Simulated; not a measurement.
# W: thermal expansion from first principles

Tungsten (W) in the cubic space group Im3̄m, a = 3.136 Å. Computed with LDA phonons from the program in the quasi-harmonic approximation.

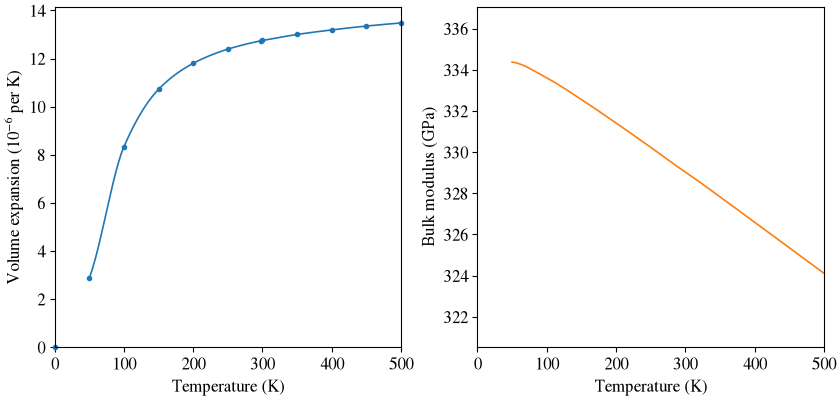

At 300 K the volume grows by 12.8 × 10⁻⁶ per kelvin, which is 4.2 × 10⁻⁶ for a length. The bulk modulus falls from 335 GPa near 0 K to 324 GPa at 500 K. These are quasi-harmonic values: phonons at several volumes, no other anharmonic effects.

Cost of the run (DFPT phonons and thermal expansion, LDA, W, 1 atom, k-mesh 20×20×20, cutoff 487.2 eV, q-mesh 4×4×4): 5.5 min of wall time on 8 threads of Arm Neoverse V2, shared host.
